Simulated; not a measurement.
# Vibrational spectrum of crystalline AlN

AlN in the cubic space group Fm3̄m, with a = 4.010 Å. Frequencies computed with LDA by density-functional perturbation theory on 4 × 4 × 4 wavevectors (a plane-wave cutoff of 420 eV and 12 × 12 × 12 k-points), at the computed lattice constants.

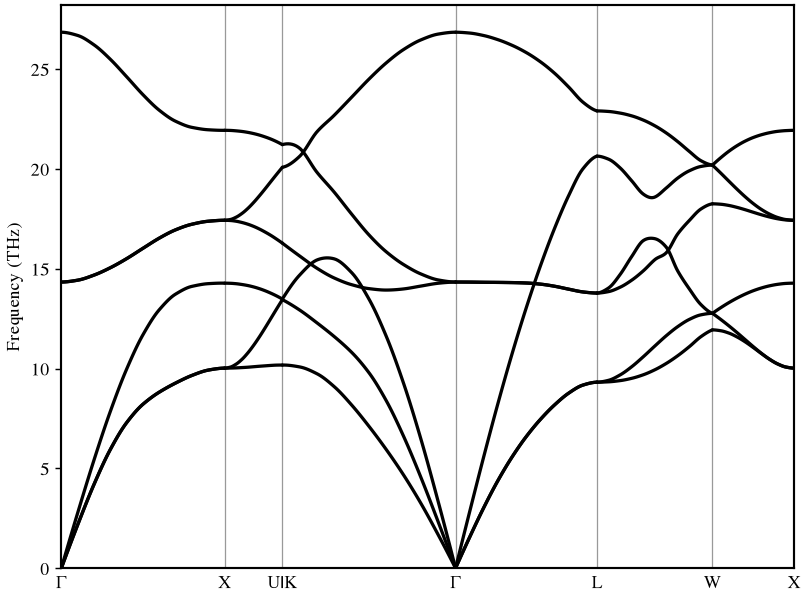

The primitive cell holds two atoms, which makes six branches: three acoustic ones and three optical ones. The highest frequency on these lines is 26.85 THz, at Γ. Along Γ–X, for example, the two lowest branches coincide: they are the transverse acoustic pair, which reaches 10.02 THz at X. The slopes of the acoustic branches next to Γ give speeds of sound towards X of 8.7 km/s for the two transverse waves and 11.1 km/s for the longitudinal one. Close to Γ the long-range electric field of the longitudinal optical vibrations matters: towards X the highest mode starts at 26.85 THz, while without that field no zone-centre mode would lie above 14.33 THz.

```
point                         frequencies (THz)
    Γ              0.00 (3×), 14.33 (2×), 26.85
    X      10.02 (2×), 14.28, 17.43 (2×), 21.93
 U, K  10.17, 13.45, 13.48, 16.28, 20.08, 21.22
    L       9.32 (2×), 13.78 (2×), 20.64, 22.90
    W      11.94, 12.77 (2×), 18.25, 20.19 (2×)
```

This is not the usual form of AlN, which has the space group P6₃mc.

Cost of the run (DFPT phonons, LDA, AlN, 2 atoms, k-mesh 12×12×12, cutoff 420 eV, q-mesh 4×4×4): 33 s of wall time on 4 threads of Arm Neoverse V1, shared host.
